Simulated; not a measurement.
# Magnetic order in a calculation of KMnF₃

KMnF₃ (space group Pm3̄m, No. 221). Collinear spins, PBEsol+U. Red arrows stand for moments up, blue ones for moments down; the arrows' direction in space is only a way to draw them. Other atoms are drawn small. Thin lines mark a cell that repeats in the calculation.

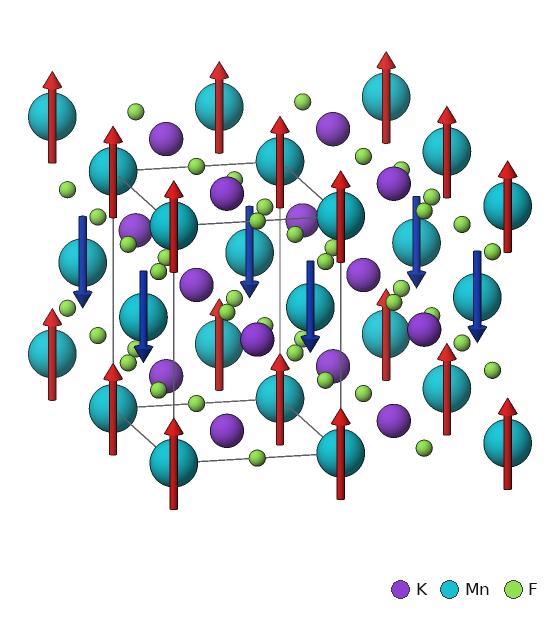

The Mn atoms carry 4.19 μB each, as the program attributes them to the atoms. Counted once each, as many moments point up as down, so the order is antiferromagnetic; the picture shows some atoms more than once. Seen from any one Mn atom, of the 6 Mn at 4.19 Å, 2 are parallel and 4 antiparallel; of the 12 Mn at 5.92 Å, 4 are parallel and 8 antiparallel. Whether this order is the lowest in energy takes runs of other orders to tell.

Measured cost: 6.2 s on 4 threads of Arm Neoverse V1, shared host (SCF, PBEsol+U, spin-polarised, KMnF3, 10 atoms, k-mesh 6×3×6, cutoff 420 eV).
